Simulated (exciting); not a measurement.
# The Br K absorption edge of KBr, electron and core hole interacting

KBr, cubic, space group Pm3̄m (No. 221), with a = 4.043 Å. The absorbing Br atom has eight K at 3.50 Å and six Br at 4.04 Å as nearest neighbours. The Br K edge comes from the Bethe–Salpeter equation on LDA bands in exciting, an all-electron program, with 29 empty bands on 4 × 4 × 4 k-points and a Lorentzian half width of 1.26 eV. The curves differ in how much of the interaction between the excited electron and the core hole they keep.

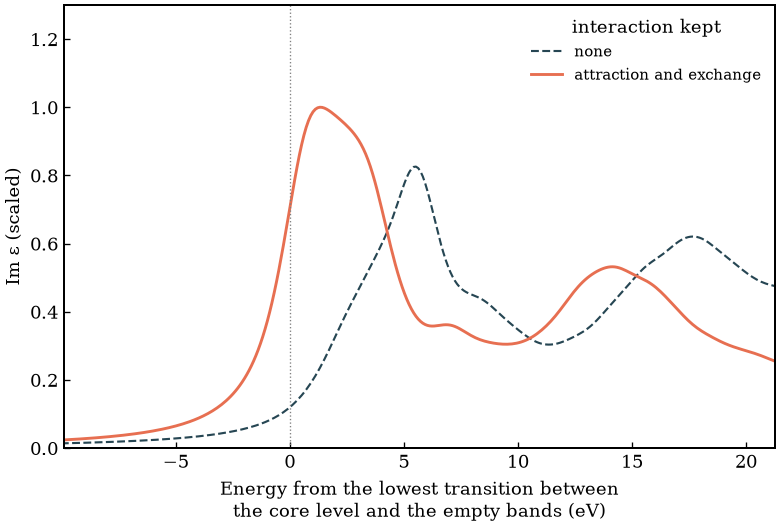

In the range drawn the curve without any interaction is highest at 5.5 eV, the one with the full interaction at 1.3 eV. Of the absorption drawn, the part below 3 eV rises from 11 to 35 %: the attraction between the electron and the hole moves weight down. The first bright line lies 0.2 eV below the plot's zero, too little on such a mesh to tell whether the core hole binds the electron. On 64 k-points such energies aren't converged. Leaving out the exchange part of the interaction changes the curve by at most 1 % of its height. Fine structure above the first lines is partly a ripple of the mesh. The computed onset is no measured edge energy, so only energy differences are shown. KBr normally takes another structure (Fm3̄m).

Wall times in the study that this comes from, which may hold more runs than are used here (exciting, LDA, LAPW, KBr, 2 atoms, k-mesh 4×4×4), on shared hosts:

| run | empty bands | hardware | runs | wall time |
| --- | --- | --- | --- | --- |
| SCF | – | 2 MPI ranks of Arm Neoverse V1 | 2 | 16 to 22 s each |
| core-level BSE | 29 | 2 MPI ranks of Arm Neoverse V1 | 1 | 25 min |
| independent-particle core spectrum, from stored matrix elements | 29 | 2 threads of Arm Neoverse V1 | 1 | 1.5 s |
| core-level BSE without exchange, from stored matrix elements | 29 | 2 threads of Arm Neoverse V1 | 1 | 54 s |

Each time is that of one step. Some steps read the files of earlier runs, which need not all be listed here.
